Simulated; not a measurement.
**AlN: single-point calculation**

The run: single-point calculation of AlN (P6₃mc, 4 atoms in the cell). Method and program: DFT PBE, scalar-relativistic, plane waves, PAW, no spin polarisation.

The structure derives from a Materials Project entry. Figures and captions count atoms from 1; the log counts them from 0 in places.

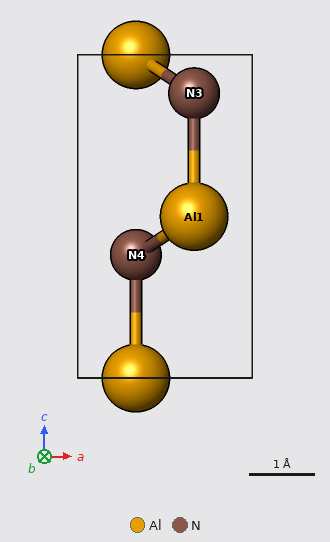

Figure 1. The structure (ball-and-stick view of the cell of the calculation, along the b axis; atoms are numbered from 1 in the order of the input). An atom can appear more than once, as a periodic image.

Input file:
```yaml
crystal:
  lattice:
    - [3.128588136, 0.0, 0.0]
    - [-1.564294068, 2.7094368037, 0.0]
    - [0.0, 0.0, 5.016955]
  atoms:
    - { symbol: Al, position: [0.66666667, 0.33333333, 0.499287] }
    - { symbol: Al, position: [0.33333333, 0.66666667, 0.999287] }
    - { symbol: "N", position: [0.66666667, 0.33333333, 0.880713] }
    - { symbol: "N", position: [0.33333333, 0.66666667, 0.380713] }
basis:
  ecutwfc: 420
kpoints:
  mp_grid: { grid: [6, 6, 4] }
hamiltonian:
  xc: pbe
scf:
  occupations: { method: gaussian, width: 0.1 }
output:
  forces: true
  stress: true
  eigenvalues: true
```

Run on 8 threads of Arm Neoverse V2, 112 GiB of memory available, shared host.

Launched with:
```bash
dft run input.yaml --threads 8 --pin off --max-ram 16384MiB --backend cpu --events-out ev --progress --plain --runs-dir out
```

What the program printed:
```
Engine: dft, aarch64-unknown-linux-gnu
Pseudopotentials: kind: paw
Pseudopotential: Al, paw, valence charge 3, recommended cutoff 420 eV (normal), Al.paw
Pseudopotential: N, paw, valence charge 5, recommended cutoff 420 eV (normal), N.paw
Functional definition: PBE
  parameter kappa = 0.804
  parameter beta = 0.06672455060314922
  exchange = pbe_x(kappa = kappa, mu = beta*pi^2/3)
  correlation = pbe_c(beta = beta)
Crystal: 4 atoms, lattice volume = 42.527 Å³
Basis set: ecut = 420 eV, 833 PW (Γ), exchange–correlation on 48×48×72 points (8 copies of the dense FFT grid, shifted against one another)
Bands: 12, of which v1, the nominal top of the filled ones, is band 8 counted from 1 (7 counted from 0)
Symmetry: 12 space group operations
Space group: P63mc (ITA 186), of the structure as read, at distance tolerance 3.5e-5 Å
k-points: 21 of 144 (time reversal used)
Non-local potential: Al, projectors of the file, l = 0: 2, l = 1: 2, l = 2: 1
Non-local potential: N, projectors of the file, l = 0: 2, l = 1: 2, l = 2: 1
PAW form: soft (Blöchl's): semilocal exchange-correlation on the pseudo side does not see the compensation charge
PAW one-centre angular grid: Al, 110 points (default); XC on 64 Gauss nodes
PAW one-centre angular grid: N, 110 points (default); XC on 64 Gauss nodes
Initial density: superposition of atomic densities (neutral atoms: chi_scale 0, normalization atom), corrected by the library's trained network
Initial wavefunctions: pseudopotential atomic-orbital guess
Functional: x = pbe(κ = 0.804, μ = 0.2195149727645171), c = pbe(β = 0.06672455060314922)
SCF iter   1: F=—  HF=-1848.506386 eV  |F-HF|=—  |Δ(HF+E_count)|=         —  Δρ=7.87e-4  dr2=1.11e-4  ethr=1.77e-3  ⟨swp⟩=5.2  Hψ=1588  notcnv=0
preconditioner: auto → none  [insulator: Δε(μ)=4.044 eV  Ē_g=12.990 eV  σ=0.100 eV  W_gap=1.00  n_scr=2 (ndim 8)  ℏωp=22.8 eV  f_vac=0.000  D(μ)=0.00/eV (n_scr^D=0)  ε∞_Penn≈4.1]
SCF iter   2: F=—  HF=-1848.506711 eV  |F-HF|=—  |Δ(HF+E_count)|=   3.26e-4  Δρ=3.89e-4  dr2=1.92e-5  ethr=6.97e-7  ⟨swp⟩=2.4  Hψ=579  notcnv=0
SCF iter   3: F=—  HF=-1848.506554 eV  |F-HF|=—  |Δ(HF+E_count)|=   1.57e-4  Δρ=5.35e-5  dr2=5.13e-7  ethr=1.20e-7  ⟨swp⟩=2.2  Hψ=415  notcnv=0
iter 4 did not close the SCF: its close was put off for the readings that it lacked (scf_convergence_deferred on its scf_iter line)
SCF iter   4: F=-1848.506556 eV  HF=-1848.506556 eV  |F-HF|=9.20e-9  |Δ(HF+E_count)|=   1.38e-6  Δρ=1.10e-5  dr2=2.10e-8  ethr=3.21e-9  ⟨swp⟩=2.1  Hψ=400  notcnv=0
iter 5 did not close the SCF: its close was put off for the readings that it lacked (scf_convergence_deferred on its scf_iter line)
SCF iter   5: F=-1848.506556 eV  HF=-1848.506556 eV  |F-HF|=1.54e-9  |Δ(HF+E_count)|=   1.22e-8  Δρ=3.16e-6  dr2=2.21e-9  ethr=1.31e-10  ⟨swp⟩=2.8  Hψ=457  notcnv=0
SCF iter   6: F=-1848.506556 eV  HF=-1848.506556 eV  |F-HF|=1.32e-11  |Δ(HF+E_count)|=  6.78e-10  Δρ=2.39e-7  dr2=9.55e-12  ethr=1.38e-11  ⟨swp⟩=1.9  Hψ=770  notcnv=0
SCF 1 converged in 6 iterations: F = -1848.506556 eV  dr2 = 9.55e-12
  greatest PAW one-centre occupation: 0.787 electrons in one spin orbital (limit 2), on the N atom at site 3 (counted from 0), in its partial waves of l = 0
```

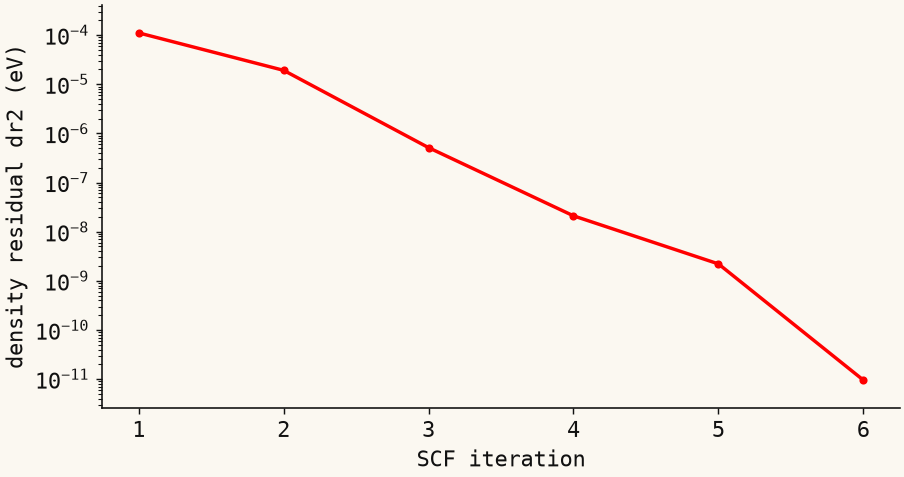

Figure 2. Convergence of the self-consistent field: density residual dr2 against the SCF iteration. The residual falls at every step.

```
SCF converged after 6 iterations
Free energy (F): -1848.506556 eV
Harris-Foulkes:  -1848.506556 eV  (|F-HF|=1.32e-11)
Internal energy: -1848.506556 eV  (E = F + TS)
E sigma→0 (E₀):  -1848.506556 eV
Fermi energy:    8.977893 eV
--- Per-component energies (eV) ---
  E_band       = 28.035548
  E_kinetic    = 317.440747
  E_local      = -451.390833  (includes V_loc(G=0)·N_el)
  E_nonlocal   = 110.524164
  E_hartree    = 156.584960
  E_xc         = -203.282383
  E_vxc        = -215.421870  (∫ρ·V_xc dr)
  E_paw        = -1190.085670  (= ΣΔE_a)
  E_vpaw       = -46.286768  (= ΣTr[D̂ρ^β])
  E_aug_tail   = 0.000195  (compensation charges beyond the density's cutoff)
  E_ewald      = -588.297735
  E_smearing   = -0.000000  (= −TS)
  E_closure    = 0.000000  (closes the sum)
  Σ components = -1848.506556   (vs F -1848.506556, Δ=0.00e0)
--- Forces (eV/Å), atoms counted from 1 ---
  atom   1  Al     0.00000000     0.00000000    -0.00508847
  atom   2  Al    -0.00000000    -0.00000000    -0.00508847
  atom   3  N      0.00000000    -0.00000000     0.00507561
  atom   4  N     -0.00000000     0.00000000     0.00507561
  max |Σ_I F_I| component: 2.57e-5 eV/Å
--- Stress (GPa, compression-positive) ---
        0.273981       0.000000      -0.000000
        0.000000       0.273981      -0.000000
       -0.000000      -0.000000       0.188450
  P = ⅓ Tr σ = 0.2455 GPa (2.455 kbar)
--- Band table (eV; the first three rows and the last of 21) ---
  k-point 0: bands = ["-8.1055", "-6.0249", "1.0538", "6.1164", "6.1164", "6.7553", "6.7553", "6.9544", "11.0013", "13.4836", "17.4172", "18.0043"]
  k-point 1: bands = ["-7.8746", "-6.4412", "1.8307", "5.7520", "6.2051", "6.2051", "6.6572", "6.6572", "11.9714", "13.5971", "17.0874", "17.9762"]
  k-point 2: bands = ["-7.2413", "-7.2413", "3.6563", "3.6563", "6.4267", "6.4267", "6.4267", "6.4267", "13.2750", "13.2750", "17.1414", "17.1414"]
  k-point 20: bands = ["-5.6321", "-5.6321", "2.1849", "2.1849", "3.1740", "3.1740", "6.1689", "6.1689", "14.3127", "14.3127", "14.6773", "14.6773"]
```

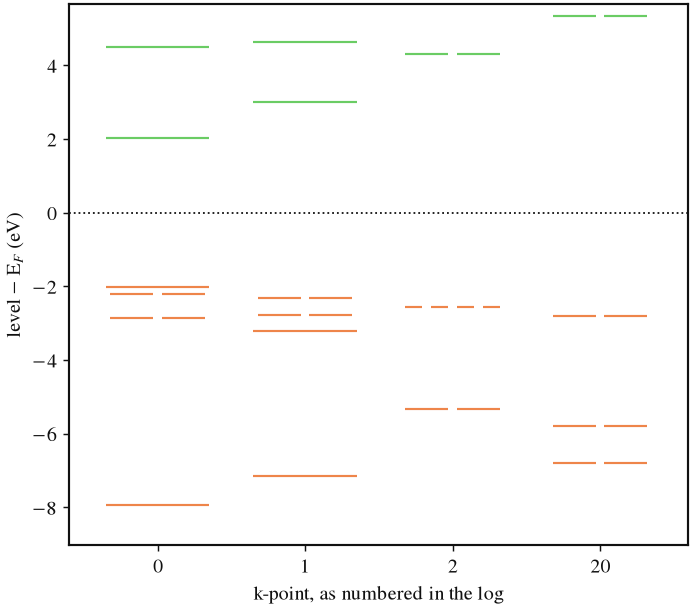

Figure 3. Kohn–Sham levels near the Fermi level (dotted) at the few k-points that the log prints; levels within 0.02 eV of each other stand side by side. Among these points the highest filled and lowest empty levels are 4.05 eV apart, which is the gap on the mesh.

Results in brief:

- outcome: converged
- space group (tolerance 0.01 Å): P6₃mc (186)
- electrons treated: 16
- free energy: −1848.5066 eV
- Fermi energy: 8.978 eV
- gap on the k-point mesh: 4.05 eV
- pressure: 0.25 GPa
- largest force (length of the vector): 0.005 eV/Å
- peak memory: 0.31 GiB

Timing: the PBE single point behind this (4 atoms in its input) needed 0.28 s of wall time on 8 threads of Arm Neoverse V2. The machine was shared with other jobs. The program was a development build.
